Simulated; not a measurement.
# A series of single points on K2S

System: K2S (I4/mmm, 3 atoms in the cell).
Method: DFT, PBEsol, all-electron LAPW, scalar-relativistic; levels at fixed fractional wave vectors of a strained or displaced cell, no spin polarisation.

The 5 runs differ only in the geometry, by a strain of the cell at fixed fractional positions. Against run 3, the strain is εxx = η, εyy = η and εzz = −0.6 η. The structure derives from an entry of the Crystallography Open Database.

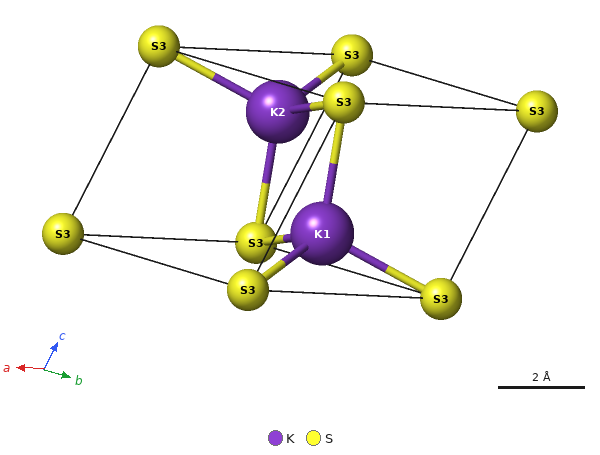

Figure 1. The structure of run 3 (ball-and-stick view of the reduced cell, seen at an oblique angle; atoms are numbered from 1 in the order of the input).

**Input of run 3**
```yaml
crystal:
  lattice:
    - [3.68625019439, 3.68625019439, 0.0]
    - [-3.68625019439, 3.68625019439, 0.0]
    - [0.0, 3.68625019439, 3.65690690926]
  atoms:
    - { symbol: K, position: [0.25, 0.75, 0.5] }
    - { symbol: K, position: [0.75, 0.25, 0.5] }
    - { symbol: S, position: [0.0, 0.0, 0.0] }
kpoints:
  mp_grid: { grid: [6, 6, 6] }
scf:
  occupations: { method: fixed }
  convergence: { dr2_threshold: 1.0e-10 }
hamiltonian:
  xc: pbesol
  pseudopotentials: { kind: all_electron, lapw: { basis_error: 0.0005 } }
output:
  forces: true
  stress: true
  eigenstates:
    kpoints:
      - [0.0, 0.0, 0.0]
      - [-0.5, 0.5, 0.0]
      - [-0.5, -0.5, -0.5]
      - [0.0, 0.0, -0.5]
      - [0.0, -0.5, -0.5]
      - [0.0, 0.5, 0.0]
      - [-0.5, 0.0, 0.0]
      - [-0.5, 0.0, -0.5]
  eigenvalues: true
```

Command:
```bash
dft run input.yaml --threads 1 --pin off --max-ram 3072MiB --backend cpu --events-out ev --progress --plain --runs-dir out
```

Run 2 differs from it as follows:
```diff
-    - [3.68625019439, 3.68625019439, 0.0]
-    - [-3.68625019439, 3.68625019439, 0.0]
-    - [0.0, 3.68625019439, 3.65690690926]
+    - [3.64957108797, 3.64957108797, 0.0]
+    - [-3.64957108797, 3.64957108797, 0.0]
+    - [0.0, 3.64957108797, 3.6789143731]
```

**Results, with one run withheld**

```tsv
run	strain parameter η (%)	free energy per atom, from the lowest run given (meV)	pressure (GPa)	gap on the mesh (eV)
1	−1.4925	0.65	0.29	2.37
2	−0.9950	?	?	?
3	0.0000	0.00	−0.13	2.32
4	0.4975	0.60	−0.27	2.30
5	1.4925	3.01	−0.52	2.26
```

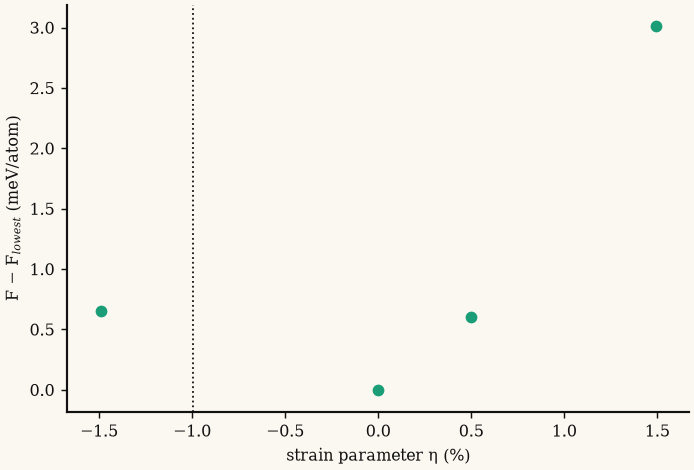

Figure 2. Free energy per atom of the runs given; the dotted line marks run 2.

Estimate the energy of run 2 from the others.

A quadratic polynomial in the coordinate, fitted to the 4 runs given, misses them by under 0.01 meV per atom. With x = η − 0.1244, it reads F = 0.11268 + 0.99505 x + 0.82085 x² (meV per atom). At run 2 it gives 0.03 meV per atom, and the run itself gives 0.02. The fit has its minimum at η = −0.4817 %. The gap on the mesh goes, without turning, from 2.37 eV in run 1 to 2.26 eV in run 5; run 2 has 2.36 eV. These are gaps of this functional on this mesh, which can miss the band edges; they aren't the measured gap.

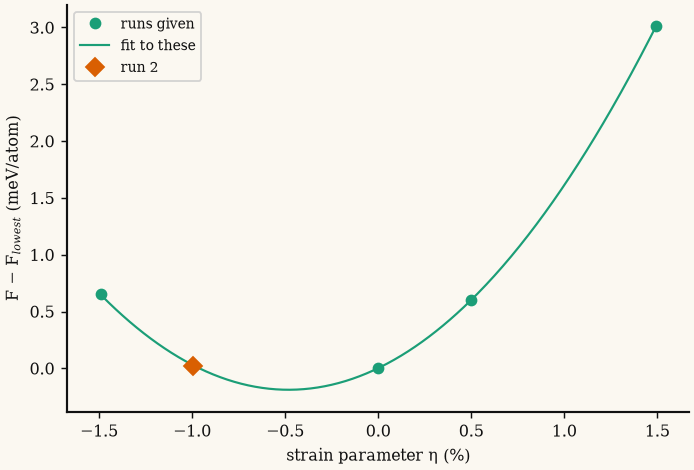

Figure 3. The fit and the withheld run.

**Output, shortened to warnings, some set-up lines, iterations and results (run 2)**
```
Basis set: ecut = 144.4037707174291 eV, 387 PW (Γ), exchange–correlation at level 2
Symmetry: 16 space group operations
k-points: 30 of 216
Initial density: superposition of atomic densities (chi_scale 0.1, normalization cell, long waves kept (reshape's long-wave potential 0.00 eV rms))
[...]
SCF iter   1: F=—  HF=-43575.822238 eV  |F-HF|=—  |Δ(HF+E_count)|=         —  Δρ=2.95e-2  dr2=2.85e0  ethr=8.91e-3  ⟨swp⟩=2.0  Hψ=4092  notcnv=0
SCF iter   2: F=—  HF=-43574.657122 eV  |F-HF|=—  |Δ(HF+E_count)|=    1.17e0  Δρ=7.06e-3  dr2=5.50e-2  ethr=1.72e-4  ⟨swp⟩=3.0  Hψ=3538  notcnv=0  defer=2
SCF iter   3: F=—  HF=-43574.499703 eV  |F-HF|=—  |Δ(HF+E_count)|=   1.57e-1  Δρ=4.47e-3  dr2=6.87e-2  ethr=1.72e-4  ⟨swp⟩=3.6  Hψ=2271  notcnv=0
SCF iter   4: F=—  HF=-43574.500855 eV  |F-HF|=—  |Δ(HF+E_count)|=         —  Δρ=4.95e-4  dr2=3.01e-4  ethr=1.72e-4  ⟨swp⟩=3.1  Hψ=2136  notcnv=0
SCF iter   5: F=—  HF=-43574.501125 eV  |F-HF|=—  |Δ(HF+E_count)|=   2.70e-4  Δρ=1.24e-4  dr2=4.91e-5  ethr=9.40e-7  ⟨swp⟩=4.3  Hψ=2370  notcnv=0
SCF iter   6: F=—  HF=-43574.501198 eV  |F-HF|=—  |Δ(HF+E_count)|=   7.28e-5  Δρ=1.63e-5  dr2=7.23e-7  ethr=1.54e-7  ⟨swp⟩=4.1  Hψ=2346  notcnv=0
SCF iter   7: F=—  HF=-43574.501200 eV  |F-HF|=—  |Δ(HF+E_count)|=   1.92e-6  Δρ=4.78e-6  dr2=5.64e-8  ethr=2.26e-9  ⟨swp⟩=4.7  Hψ=2431  notcnv=0  defer=1
SCF iter   8: F=—  HF=-43574.501200 eV  |F-HF|=—  |Δ(HF+E_count)|=   1.09e-7  Δρ=4.49e-7  dr2=2.20e-10  ethr=1.76e-10  ⟨swp⟩=4.8  Hψ=2417  notcnv=0
SCF iter   9: F=-43574.501200 eV  HF=-43574.501200 eV  |F-HF|=5.82e-11  |Δ(HF+E_count)|=  8.29e-10  Δρ=6.69e-8  dr2=9.89e-12  ethr=3.49e-12 (applied; sched 1.00e-12)  …
SCF 1 converged in 9 iterations: F = -43574.501200 eV  dr2 = 9.89e-12
NSCF: frozen V_eff on 8 k-points
SCF converged after 9 iterations
Free energy (F): -43574.501200 eV
Harris-Foulkes:  -43574.501200 eV  (|F-HF|=5.82e-11)
Internal energy: -43574.501200 eV  (E = F + TS)
E sigma→0 (E₀):  -43574.501200 eV
Fermi energy:    3.187107 eV
--- Per-component energies (eV) ---
  E_band       = -1473.423889
  E_kinetic    = 43839.782526
  E_xc         = -2457.673696
  E_electrostatic = -84956.610030  (all electrons and nuclei)
  E_smearing   = -0.000000  (= −TS)
  E_closure    = 0.000000  (closes the sum)
  E_atoms      = -43564.693474  (free atoms, spherical and without spin; not in F)
  Σ components = -43574.501200   (vs F -43574.501200, Δ=0.00e0)
  Basis errors (estimates in eV, not in F): energy 1.9e-4 per atom: plane waves 1.7e-4 (9.7e-5 summed), levels above the bands 0.0e0, relativity 7.2e-9, radial functions 2.2e-5, core shells 2.6e-7; eigenvalues (radial functions only) 2.0e-6; not estimated: angular momenta, meshes, grids; target …
--- Forces (eV/Å), atoms counted from 1 ---
  atom   1  K      0.00000000    -0.00000000    -0.00000000
  atom   2  K      0.00000000    -0.00000000     0.00000000
  atom   3  S      0.00000000     0.00000000     0.00000000
  max |Σ_I F_I| component: 2.08e-17 eV/Å
--- Stress (GPa, compression-positive) ---
        0.212073      -0.000000       0.000000
       -0.000000       0.212073       0.000000
        0.000000       0.000000       0.018601
  P = ⅓ Tr σ = 0.1476 GPa (1.476 kbar)
```

Run times: 5 timed runs behind this (inputs of 3 atoms) needed 5.7 to 6.2 s of wall time each (median 5.9 s), on one thread of Intel Xeon 6975P-C (Granite Rapids). The hosts were shared, so the times are rough. The program was a development build.
